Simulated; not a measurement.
Run report: BeB2, single-point calculation

BeB2 (3 atoms in the cell), computed with DFT PBE+D3(BJ), scalar-relativistic, plane waves, PAW, no spin polarisation.

The structure derives from a Materials Project entry. Figures and captions count atoms from 1; the log counts them from 0 in places.

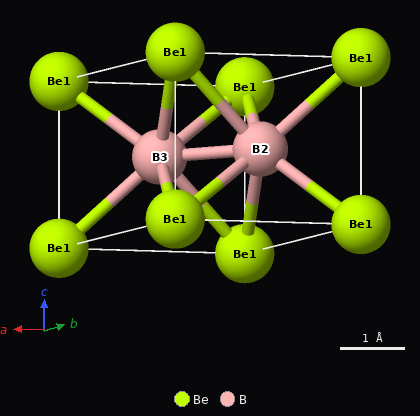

*The structure (ball-and-stick view of the cell of the calculation, seen at an oblique angle; atoms are numbered from 1 in the order of the input).*

Near neighbours in the crystal (not all of them lie inside the picture): Be has 12 B at 2.18 Å; B has 3 B at 1.72 Å and 6 Be at 2.18 Å.

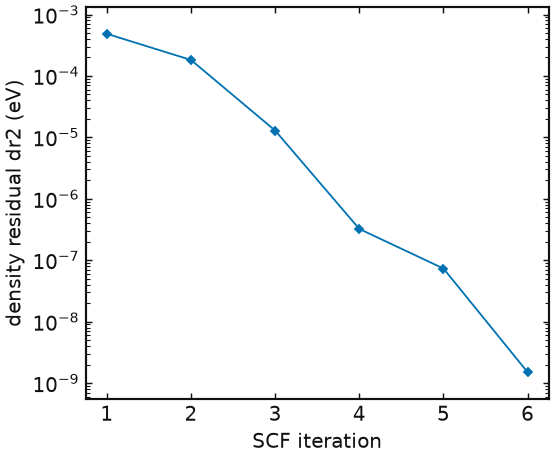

*Convergence of the self-consistent field: density residual dr2 against the SCF iteration.*

The residual falls at every step.

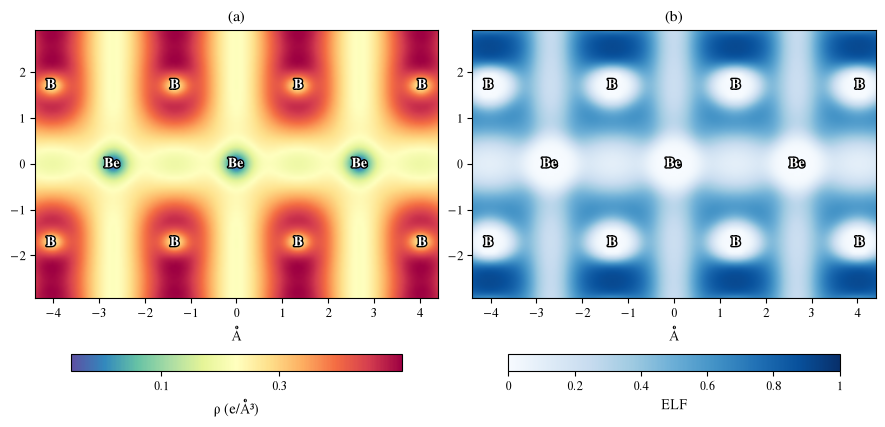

*(a) valence charge density (pseudo); (b) ELF on the (110) plane of the conventional cell.*

The plane passes through Be and B nuclei. Be–B (2.18 Å): ρ at the midpoint is about 0.33 e/Å³; the ELF is about 0.55 at the midpoint. Away from the nuclei the density in this plane falls to 0.17 e/Å³ at its lowest. The fields are those of the smooth PAW valence density.

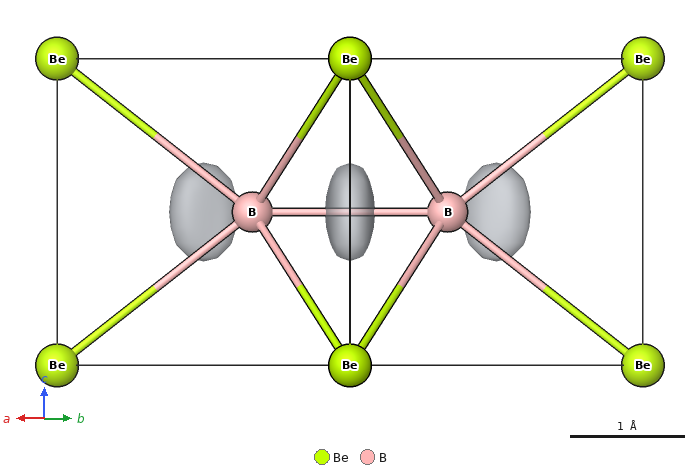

*Isosurface of the electron localisation function at 0.85 (grey), seen along [110]. Core shells and regions of very low density are left out. Sticks mark near contacts. The outline is the cell set on symmetry axes.*

Along the contacts the grid gives the following. Be–B (2.18 Å): the ELF is about 0.55 at the midpoint.

These pictures come from the run below.

### Input file
```yaml
crystal:
  lattice:
    - [2.9748, 0.0, 0.0]
    - [-1.4874, 2.5762523712, 0.0]
    - [0.0, 0.0, 2.6987]
  atoms:
    - { symbol: Be, position: [0.0, 0.0, 0.0] }
    - { symbol: B, position: [0.3333333333, 0.6666666667, 0.5] }
    - { symbol: B, position: [0.6666666667, 0.3333333333, 0.5] }
basis:
  ecutwfc: 520.0
kpoints:
  mp_grid: { grid: [15, 15, 14] }
hamiltonian:
  xc: pbe
  dispersion: d3bj
scf:
  occupations: { method: gaussian, width: 0.15 }
output:
  forces: true
  stress: true
  eigenvalues: true
  write_density: true
  write_potential: true
  elf: true
  volumetric_format: npy
```

Command:
```bash
dft run input.yaml --threads 1 --pin off --max-ram 2048MiB --backend cpu --events-out ev --progress --plain --runs-dir out
```

### Log
```
Engine: dft, aarch64-unknown-linux-gnu
Pseudopotentials: kind: paw
Pseudopotential: Be, paw, valence charge 2, recommended cutoff 420 eV (normal), Be.paw
Pseudopotential: B, paw, valence charge 3, recommended cutoff 420 eV (normal), B.paw
Functional definition: PBE
  parameter kappa = 0.804
  parameter beta = 0.06672455060314922
  exchange = pbe_x(kappa = kappa, mu = beta*pi^2/3)
  correlation = pbe_c(beta = beta)
Crystal: 3 atoms, lattice volume = 20.682 Å³
Basis set: ecut = 520 eV, 575 PW (Γ), exchange–correlation on 48×48×48 points (8 copies of the dense FFT grid, shifted against one another)
Bands: 8, of which v1, the nominal top of the filled ones, is band 4 counted from 1 (3 counted from 0)
Symmetry: 24 space group operations
Space group: P6/mmm (ITA 191), of the structure as read, at distance tolerance 2.7e-5 Å
k-points: 216 of 3150
Non-local potential: Be, projectors of the file, l = 0: 2, l = 1: 2, l = 2: 1
Non-local potential: B, projectors of the file, l = 0: 2, l = 1: 2, l = 2: 1
PAW form: soft (Blöchl's): semilocal exchange-correlation on the pseudo side does not see the compensation charge
PAW one-centre angular grid: Be, 110 points (default); XC on 64 Gauss nodes
PAW one-centre angular grid: B, 110 points (default); XC on 64 Gauss nodes
Initial density: superposition of atomic densities (neutral atoms: chi_scale 0, normalization atom), corrected by the library's trained network
Initial wavefunctions: pseudopotential atomic-orbital guess
Functional: x = pbe(κ = 0.804, μ = 0.2195149727645171), c = pbe(β = 0.06672455060314922)
SCF iter   1: F=—  HF=-404.953464 eV  |F-HF|=—  |Δ(HF+E_count)|=         —  Δρ=1.84e-3  dr2=4.85e-4  ethr=1.77e-3  ⟨swp⟩=5.1  Hψ=12444  notcnv=0
preconditioner: auto → none  [metal: Δε(μ)=0.003 eV  Ē_g=12.530 eV  σ=0.150 eV  W_gap=0.01  n_scr=2 (ndim 8)  ℏωp=23.1 eV  f_vac=0.000  D(μ)=0.54/eV (n_scr^D=0)  sad-step TF]
SCF iter   2: F=—  HF=-404.953431 eV  |F-HF|=—  |Δ(HF+E_count)|=   3.35e-5  Δρ=1.08e-3  dr2=1.82e-4  ethr=6.06e-6  ⟨swp⟩=1.4  Hψ=3569  notcnv=0
SCF iter   3: F=—  HF=-404.953434 eV  |F-HF|=—  |Δ(HF+E_count)|=   3.56e-6  Δρ=2.13e-4  dr2=1.29e-5  ethr=2.28e-6  ⟨swp⟩=2.1  Hψ=2549  notcnv=0
SCF iter   4: F=—  HF=-404.953420 eV  |F-HF|=—  |Δ(HF+E_count)|=   1.41e-5  Δρ=4.36e-5  dr2=3.23e-7  ethr=1.61e-7  ⟨swp⟩=2.2  Hψ=2507  notcnv=0
iter 5 did not close the SCF: its close was put off for the readings that it lacked (scf_convergence_deferred on its scf_iter line)
SCF iter   5: F=-404.953420 eV  HF=-404.953420 eV  |F-HF|=5.37e-8  |Δ(HF+E_count)|=   7.00e-9  Δρ=1.54e-5  dr2=7.32e-8  ethr=4.03e-9  ⟨swp⟩=2.2  Hψ=2491  notcnv=0
SCF iter   6: F=-404.953420 eV  HF=-404.953420 eV  |F-HF|=1.09e-9  |Δ(HF+E_count)|=   2.87e-8  Δρ=2.22e-6  dr2=1.50e-9  ethr=9.15e-10  ⟨swp⟩=5.3  Hψ=8883  notcnv=0
SCF 1 converged in 6 iterations: F = -404.953420 eV  dr2 = 1.50e-9
  greatest PAW one-centre occupation: 0.535 electrons in one spin orbital (limit 2), on the B atom at site 2 (counted from 0), in its partial waves of l = 0
SCF converged after 6 iterations
Free energy (F): -404.953420 eV
Harris-Foulkes:  -404.953420 eV  (|F-HF|=1.09e-9)
Internal energy: -404.947360 eV  (E = F + TS)
E sigma→0 (E₀):  -404.950390 eV
Entropy (-TS):   -0.006060 eV (-2.020 meV/atom)
Fermi energy:    10.299438 eV
--- Per-component energies (eV) ---
  E_band       = 31.679368
  E_kinetic    = 120.325257
  E_local      = -31.969229  (includes V_loc(G=0)·N_el)
  E_nonlocal   = 26.972593
  E_hartree    = 10.621680
  E_xc         = -84.883255
  E_vxc        = -98.252326  (∫ρ·V_xc dr)
  E_paw        = -216.622824  (= ΣΔE_a)
  E_vpaw       = -6.640502  (= ΣTr[D̂ρ^β])
  E_aug_tail   = -0.000004  (compensation charges beyond the density's cutoff)
  E_ewald      = -228.579333
  E_disp       = -0.812246  (pairwise vdW)
  E_smearing   = -0.006060  (= −TS)
  E_closure    = -0.000000  (closes the sum)
  Σ components = -404.953420   (vs F -404.953420, Δ=0.00e0)
--- Forces (eV/Å), atoms counted from 1 ---
  atom   1  Be    -0.00000000    -0.00000000     0.00000000
  atom   2  B      0.00000000    -0.00000000     0.00000000
  atom   3  B     -0.00000000     0.00000000     0.00000000
  max |Σ_I F_I| component: 4.63e-18 eV/Å
--- Stress (GPa, compression-positive) ---
      -15.354155      -0.000000       0.000000
       -0.000000     -15.354155       0.000000
        0.000000       0.000000      10.914748
  P = ⅓ Tr σ = -6.5979 GPa (-65.979 kbar)
--- Band table (eV; the first three rows and the last of 216) ---
  k-point 0: bands = ["-4.7658", "9.0843", "9.3925", "9.3925", "12.7300", "12.7300", "17.4466", "18.2519"]
  k-point 1: bands = ["-4.6875", "8.4856", "9.4435", "9.4435", "12.8280", "12.8280", "18.2123", "18.2260"]
  k-point 2: bands = ["-4.4538", "7.1208", "9.5904", "9.5904", "13.1217", "13.1217", "18.1042", "20.1090"]
  k-point 215: bands = ["2.9853", "3.8320", "3.8320", "5.9422", "5.9422", "12.0544", "19.5218", "23.6608"]
```

### Summary

```json
{"quantity": "outcome", "value": "converged"}
{"quantity": "space group (tolerance 0.01 Å)", "value": "P6/mmm (191)"}
{"quantity": "electrons treated", "value": "8"}
{"quantity": "free energy", "value": "−404.9534 eV"}
{"quantity": "Fermi energy", "value": "10.299 eV"}
{"quantity": "gap on the k-point mesh", "value": "none (metallic)"}
{"quantity": "pressure", "value": "−6.60 GPa"}
{"quantity": "largest force (length of the vector)", "value": "under 0.001 eV/Å"}
{"quantity": "hardware", "value": "1 thread of Arm Neoverse V2, 24 GiB of memory available, shared host"}
{"quantity": "wall time", "value": "3.2 s"}
{"quantity": "peak memory", "value": "0.32 GiB"}
```
